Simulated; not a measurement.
**Single-point calculation of Sn$_{31}$MoO$_{32}$ (part 1 of 2)**

System: Sn$_{31}$MoO$_{32}$ (defect cell, 64 atoms in the cell).
Method: DFT PBE, scalar-relativistic, plane waves, PAW, spin-polarised.

The structure derives from an entry of the Crystallography Open Database.

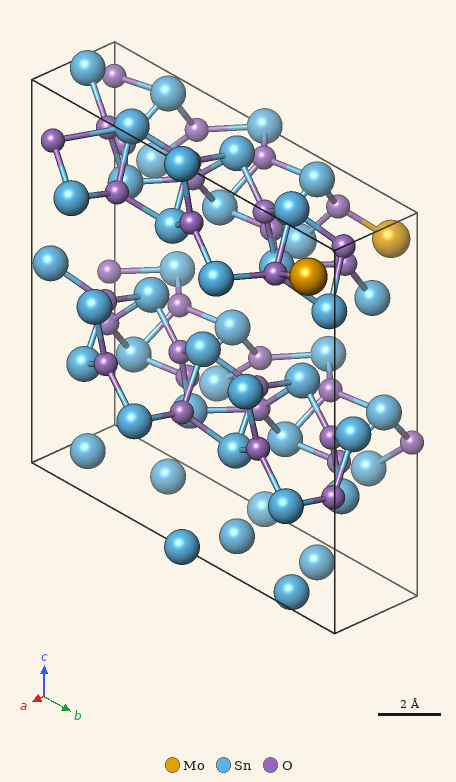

**Figure 1.** The structure as given in the input (ball-and-stick view of the cell of the calculation, seen slightly off an axis).

The input:
```yaml
crystal:
  lattice:
    - [-10.0, 0.0, 0.0]
    - [0.0, -11.44, 0.0]
    - [0.0, 5.72, 11.12]
  atoms:
    - { symbol: Mo, position: [0.0069864135, -0.0844569967, -0.1049960009], spin: 1.69 }
    - { symbol: Sn, position: [0.0030084949, 0.4967076296, 0.0020288085] }
    - { symbol: Sn, position: [0.759862354, 0.792274708, -0.0081282883], spin: 0.01 }
    - { symbol: Sn, position: [0.7633324245, 0.2647453143, -0.027497279] }
    - { symbol: Sn, position: [0.5174064579, 0.5456760797, 0.0038211779] }
    - { symbol: Sn, position: [0.4993739731, 0.0475064231, 0.0020439429] }
    - { symbol: Sn, position: [0.2264833219, 0.2384981396, -0.0060340743], spin: 0.01 }
    - { symbol: Sn, position: [0.2571400533, 0.7387309761, -0.0037265496] }
    - { symbol: Sn, position: [0.0055114689, 0.2083956591, 0.5003689573] }
    - { symbol: Sn, position: [0.0052753827, 0.7073105554, 0.5015491057] }
    - { symbol: Sn, position: [0.7440881969, -0.0079894915, 0.4916401768] }
    - { symbol: Sn, position: [0.7452045166, 0.4951805501, 0.4919073928] }
    - { symbol: Sn, position: [0.5003937333, 0.7566527295, 0.5027861131] }
    - { symbol: Sn, position: [0.5004667652, 0.2580553916, 0.504137179] }
    - { symbol: Sn, position: [0.2477783692, 0.4572493495, 0.4828413211] }
    - { symbol: Sn, position: [0.2481411518, -0.0424756536, 0.4844452452] }
    - { symbol: Sn, position: [0.7461418139, 0.1035436955, 0.2788961375] }
    - { symbol: Sn, position: [0.7488290151, 0.603958128, 0.2764927754] }
    - { symbol: Sn, position: [0.4952881659, 0.8852993274, 0.2575408569] }
    - { symbol: Sn, position: [0.4966843983, 0.384295191, 0.2573658334] }
    - { symbol: Sn, position: [0.2515421563, 0.6321219217, 0.2696247953] }
    - { symbol: Sn, position: [0.2523054102, 0.1320505123, 0.267637876] }
    - { symbol: Sn, position: [-0.0099633606, 0.3356690931, 0.2568305719] }
    - { symbol: Sn, position: [-0.0078770775, 0.8369382484, 0.259208565] }
    - { symbol: Sn, position: [0.746020787, 0.3955275828, 0.7698844156] }
    - { symbol: Sn, position: [0.7296457288, 0.9086301186, 0.7740695921] }
    - { symbol: Sn, position: [0.492843067, 0.1709924956, 0.7580354152] }
    - { symbol: Sn, position: [0.5008990211, 0.6729123786, 0.7629198294] }
    - { symbol: Sn, position: [0.2568179057, 0.9215278291, 0.7679831901], spin: 0.02 }
    - { symbol: Sn, position: [0.2581939011, 0.4180089804, 0.7797361109] }
    - { symbol: Sn, position: [0.0028278505, 0.6093721337, 0.7526270601], spin: 0.01 }
    - { symbol: Sn, position: [-0.0070449424, 0.1284761607, 0.7471501463] }
    - { symbol: O, position: [0.5757097452, 0.3746436297, 0.4145184163] }
    - { symbol: O, position: [0.5739112128, 0.8734202729, 0.4134699269] }
    - { symbol: O, position: [0.422214835, 0.0908876431, 0.3476457567] }
    - { symbol: O, position: [0.4225644764, 0.5903493153, 0.3466775228] }
    - { symbol: O, position: [0.1815651356, 0.763126096, 0.4490870208] }
    - { symbol: O, position: [0.1810938925, 0.2634379816, 0.4477638926] }
    - { symbol: O, position: [0.8142255728, 0.4445015036, 0.3115545441] }
    - { symbol: O, position: [0.8152066565, -0.0554523161, 0.3131551403] }
    - { symbol: O, position: [0.8120952829, 0.2294213791, 0.7896626563] }
    - { symbol: O, position: [0.8498306593, 0.7631045882, 0.8193827562], spin: 0.03 }
    - { symbol: O, position: [0.591389337, 0.1391781828, 0.8969105917] }
    - { symbol: O, position: [0.5981343137, 0.6591956907, 0.9099324068], spin: 0.01 }
    - { symbol: O, position: [0.4172420783, 0.8757291562, 0.8527618087], spin: 0.01 }
    - { symbol: O, position: [0.4294522268, 0.3761000992, 0.8543527467] }
    - { symbol: O, position: [0.1904932298, 0.5447858002, 0.9598991967] }
    - { symbol: O, position: [0.1626086312, 0.0432450526, 0.9464342721], spin: 0.06 }
    - { symbol: O, position: [0.9183814993, 0.2217374828, 0.3488762402] }
    - { symbol: O, position: [0.9186338075, 0.7250930356, 0.3521708149] }
    - { symbol: O, position: [0.6813952559, 0.1547550028, 0.4593247798] }
    - { symbol: O, position: [0.6813950872, 0.6550974132, 0.4577277641] }
    - { symbol: O, position: [0.3157972192, 0.8273093359, 0.3037093032] }
    - { symbol: O, position: [0.3169276894, 0.3273002596, 0.3032910082] }
    - { symbol: O, position: [0.0782810928, 0.5021569667, 0.4063867068] }
    - { symbol: O, position: [0.0784263505, 0.0037457876, 0.4095488492] }
    - { symbol: O, position: [0.6895136973, 0.4352502567, 0.9490366024] }
    - { symbol: O, position: [0.6774514616, 0.9417302533, 0.9535030417], spin: 0.01 }
    - { symbol: O, position: [0.3201947629, 0.1186011394, 0.819082191], spin: 0.02 }
    - { symbol: O, position: [0.3311780894, 0.6099008855, 0.8156705078] }
    - { symbol: O, position: [0.083622392, 0.7611895025, 0.9182074066], spin: 0.04 }
    - { symbol: O, position: [0.0705467822, 0.2905020026, 0.9069644584], spin: 0.01 }
    - { symbol: O, position: [0.9227342291, 0.5059537323, 0.8448941171], spin: 0.01 }
    - { symbol: O, position: [0.8943777078, 0.0403623438, 0.8484549359], spin: 0.05 }
magnetization:
  spin_polarized: true
basis:
  ecutwfc: 420
  fft_grid_basis: typed
kpoints:
  mp_grid: { grid: [1, 1, 1] }
hamiltonian:
  xc: pbe
  pseudopotentials: { kind: paw }
scf:
  occupations: { method: gaussian, width: 0.05 }
  n_extra_bands: 23
output:
  forces: true
  stress: false
  eigenvalues: true
  bader: false
  write_density: false
  volumetric_format: npy
  populations: true
  band_densities:
    - { e_range: [-0.7, -0.09] }
    - { e_range: [0.09, 0.7] }
    - { e_range: [-0.13, 0.13] }
    - { e_range: [0.33, 0.4] }
    - { e_range: [-0.55, -0.49] }
    - { e_range: [-0.79, -0.73] }
  dos:
    e_range: [-30, 8]
    de: 0.02
    method: { smearing: { sigma: 0.03, scheme: gaussian } }
    projected: { site_lists: { Mo: [Mo], O: [O], Sn: [Sn] } }
checkpoint:
  read: start.run
  write: ck
  compress: false
  write_wavefunctions: false
  write_every: 100000
```

Hardware: 8 threads of Arm Neoverse N1, 98 GiB of memory available, shared host.

Launch command:
```bash
dft run input.yaml --threads 8 --pin off --max-ram 16384MiB --backend cpu --events-out ev --progress --plain --runs-dir out
```

The program's output:
```
Warning: the band count 343 (scf.n_extra_bands) hosts the net moment |M| = 1.9900 μB (N_el = 640) but caps the reachable moment at 2·n_bands − N_el = 46.0000 μB, below the 386 bands that the automatic rule leaves for it — a moment growing past the seed, or the majority channel's smearing tail, pins there with fewer empty majority states than that count leaves; raise or omit scf.n_extra_bands unless the cap is intended
Warning: checkpoint.read: spin seed differs: saved d50844f1b0ab…, current 51c5ac001453…; the loaded state replaces the seed-built initial guess (but the starting_ns of a DFT+U solve that opens without the state's occupation matrices), so the run may converge into the producing seed's basin, or, where the symmetry group that follows from this deck's starting moments and starting_ns does not hold the saved magnetisation, lose that magnetisation at its first build. Where atoms have moved since the state was saved, this difference can also decide whether moments are moved with them. A self-consistent run of this deck without the state starts from its starting moments and, under a DFT+U term, its starting_ns
scf.n_extra_bands = 23 over 320 filled bands (N_el = 640.0): the run solves 343 bands
Engine: dft, aarch64-unknown-linux-gnu
Pseudopotentials: kind: paw
Pseudopotential: Mo, paw, valence charge 14, recommended cutoff 420 eV (normal), Mo.paw
Pseudopotential: Sn, paw, valence charge 14, recommended cutoff 420 eV (normal), Sn.paw
Pseudopotential: O, paw, valence charge 6, recommended cutoff 420 eV (normal), O.paw
Functional definition: PBE
  parameter kappa = 0.804
  parameter beta = 0.06672455060314922
  exchange = pbe_x(kappa = kappa, mu = beta*pi^2/3)
  correlation = pbe_c(beta = beta)
Crystal: 64 atoms, lattice volume = 1272.128 Å³
Basis set: ecut = 420 eV, 24819 PW (Γ), exchange–correlation on 144×160×180 points (8 copies of the dense FFT grid, shifted against one another)
Bands: 343, of which v1, the nominal top of the filled ones, is band 320 counted from 1 (319 counted from 0)
Symmetry: 1 space group operations
Space group: P1 (ITA 1), of the structure as read, at distance tolerance 1.1e-4 Å
Magnetic group: BNS 1.1 (UNI 1), of the structure as read, at distance tolerance 1.1e-4 Å
k-points: 1
Non-local potential: Mo, projectors of the file, l = 0: 3, l = 1: 2, l = 2: 2, l = 3: 1
Non-local potential: Sn, projectors of the file, l = 0: 2, l = 1: 2, l = 2: 2, l = 3: 2
Non-local potential: O, projectors of the file, l = 0: 2, l = 1: 2, l = 2: 1
PAW form: soft (Blöchl's): semilocal exchange-correlation on the pseudo side does not see the compensation charge
PAW one-centre angular grid: Mo, 590 points (default); XC on 64 Gauss nodes
PAW one-centre angular grid: Sn, 590 points (default); XC on 64 Gauss nodes
PAW one-centre angular grid: O, 110 points (default); XC on 64 Gauss nodes
Initial density: read from a saved state, or passed on in memory by an earlier SCF of this step, an earlier step, the calling program or the single point that the run made first
Stability of the state it starts from, as read at its close in the collinear treatment: not read negative (Ritz values of 1 − χ₀K, real part plus size of imaginary part, from 0.84 to 0.94, by its mixing steps under no symmetry); its run was given moments
Starting moments: Σ|m| = 1.99 μB on 15 of 64 sites; this step starts from the density that it was given
Initial wavefunctions: pseudopotential atomic-orbital guess
Functional: x = pbe(κ = 0.804, μ = 0.2195149727645171), c = pbe(β = 0.06672455060314922)
iter 1 solved again at ethr=5.09e-8 eV; its pass at ethr=3.10e-3 eV (dr2=3.26e-4 eV) is discarded
SCF iter   1: F=—  HF=-209861.028217 eV  |F-HF|=—  |Δ(HF+E_count)|=         —  Δρ=6.77e-7 (↑6.77e-7 ↓6.34e-7)  dr2=1.96e-8  dr2_m=3.54e-10  M=3.995 μB ∫|m|=4.139 μB  β_m=0.30  ethr=5.09e-8  ⟨swp⟩=4.0  Hψ=5117  notcnv=0
eigensolver tolerance schedule: the retry pair's looser diagonalisation over-reported the residual by 16623.80 of it (diagonalisation noise at 0.38 of the residual, at the tolerance the schedule requests for it); recorded, not acted on — ethr = c·dr2/N_el stays at c = 1.0e-1
preconditioner: auto → Resta (q_TF=auto, 2.433 Å⁻¹)  ε∞=3.6  [insulator: Δε(μ)=0.198 eV  Ē_g=16.087 eV  σ=0.050 eV  W_gap=0.99  n_scr=306 (ndim 8)  ℏωp=26.2 eV  f_vac=0.043  D(μ)=0.44/eV (n_scr^D=0)  ε∞_Penn≈3.6]
spin=Collinear: Resta preconditioning applied to the charge; magnetization (m = ρ↑ − ρ↓) channel mixes plain (no charge-response kernel on spin).
SCF iter   2: F=—  HF=-209861.028452 eV  |F-HF|=—  |Δ(HF+E_count)|=   2.34e-4  Δρ=3.67e-7 (↑3.67e-7 ↓3.60e-7)  dr2=7.95e-9  dr2_m=2.02e-10  M=3.995 μB ∫|m|=4.139 μB  β_m=0.39  ethr=3.06e-12  ⟨swp⟩=8.0  Hψ=3092  notcnv=0
SCF iter   3: F=-209861.028452 eV  HF=-209861.028452 eV  |F-HF|=9.81e-9  |Δ(HF+E_count)|=   7.60e-9  Δρ=2.61e-7 (↑2.61e-7 ↓2.51e-7)  dr2=4.40e-9  dr2_m=9.63e-11  M=3.995 μB ∫|m|=4.139 μB  ethr=1.24e-12  ⟨swp⟩=1.0  Hψ=1582  notcnv=0
SCF 1 converged in 3 iterations: F = -209861.028452 eV  dr2 = 4.40e-9
  greatest PAW one-centre occupation: 0.999 electrons in one spin orbital (limit 2), on the Mo atom at site 0 (counted from 0), in its partial waves of l = 0
NSCF: frozen V_eff on 1 k-points
SCF converged after 3 iterations
Magnetization: 3.9950 μB (321.9975 up, 318.0025 down)
Absolute magnetization: 4.1492 μB (∫|ρ↑−ρ↓|, with the PAW one-centre terms)
Spin contamination: 0.0154 ħ² per cell (⟨S²⟩ above its minimum at these occupations)
Per-site moments (μB) at R_I (Å): [(1.6880267030667087, 0.8362832897123775), (0.0012345211501171862, 0.8613451816833914), (0.006308949135762584, 0.8804886651245979), (0.001926535093907617, 0.8915387250363148), (0.0005765178236548903, 0.8489423591758171), (0.0010746920450078658, 0.8585484920169117), (0.005307807599501324, 0.8785455943254883), (0.003186959785968586, 0.8513190959896152), (-0.00011950884798517318, 0.8544920707589375), (0.0006954763759932063, 0.8582708816635753), (0.00011972947484088735, 0.872988973908384), (0.0004590159425947435, 0.8740753339229684), (0.002061970386518309, 0.8597950496269723), (0.0005669664530444712, 0.8631259059790247), (0.000714676203761482, 0.875069198718022), (0.002817342452923543, 0.8740856391197487), (0.00032340969872549926, 0.8729257231234507), (0.0007486331816170599, 0.8750041790091608), (0.0005282022361985585, 0.8598926724515464), (0.00039160449606673835, 0.8582331245086999), (0.0007457340704751696, 0.8753244034633312), (0.0007682138540829556, 0.8789897153226752), (0.0012838271038317758, 0.8583496549025221), (0.0003111288316250209, 0.8594231769524421), (0.0007546356483792942, 0.8764457747018791), (0.001039916660665557, 0.8815904789600386), (0.0005068874472824201, 0.8594766525197134), (0.00041361679467658555, 0.8524175747957963), (0.019299692600185145, 0.873114168730085), (0.0006828106764731998, 0.8694541536062826), (0.006011531880285289, 0.8867584160646802), (0.0022331327486047065, 0.8579205446746745), (0.0020387530288754558, 0.8740753339229684), (0.0010324051048347447, 0.872988973908384), (0.0013580525424782516, 0.8789897153226752), (0.0011536589380440815, 0.8753244034633312), (0.0018782728199685402, 0.8582708816635753), (0.001244850279225141, 0.8544920707589375), (0.0007129526020633054, 0.8583496549025221), (0.0009921304084945304, 0.8594231769524421), (0.0035930736067337913, 0.8579205446746745), (0.02825365080390972, 0.9025734111262977), (0.0005078502296642957, 0.8915387250363148), (0.008959697109711208, 0.8804886651245979), (0.012385658081694794, 0.873114168730085), (0.0014464862033378534, 0.8694541536062826), (0.0008482985976603587, 0.8613451816833914), (0.061447776818685795, 0.8362832897123775), (0.00025979440281673747, 0.8729257231234507), (0.0019817639813097493, 0.8750041790091608), (0.0006223448005604547, 0.8631259059790247), (0.003563949771264061, 0.8597950496269723), (0.0034121482428922417, 0.8598926724515464), (0.0027781282087655968, 0.8582331245086999), (0.0023432424558390663, 0.875069198718022), (0.0026376546588091046, 0.8740856391197487), (0.0034633393346111697, 0.8489423591758171), (0.01259257463300557, 0.8585484920169117), (0.022387060955632705, 0.8594766525197134), (0.002666912996996271, 0.8524175747957963), (0.04471373120340758, 0.8512194558325014), (0.006796003959395333, 0.8809851858542355), (0.007057618236686688, 0.8764457747018791), (0.04957534716634064, 0.8658866550771951)]
Free energy (F): -209861.028452 eV
Harris-Foulkes:  -209861.028452 eV  (|F-HF|=9.81e-9)
Internal energy: -209861.027900 eV  (E = F + TS)
E sigma→0 (E₀):  -209861.028176 eV
Entropy (-TS):   -0.000551 eV (-0.009 meV/atom)
Fermi energy:    8.701270 eV
```

Run time: the run behind this (64 atoms in its input, 3 SCF iterations) needed 54 s of wall time on 8 threads of Arm Neoverse N1. The machine was shared, and the program was a development build.
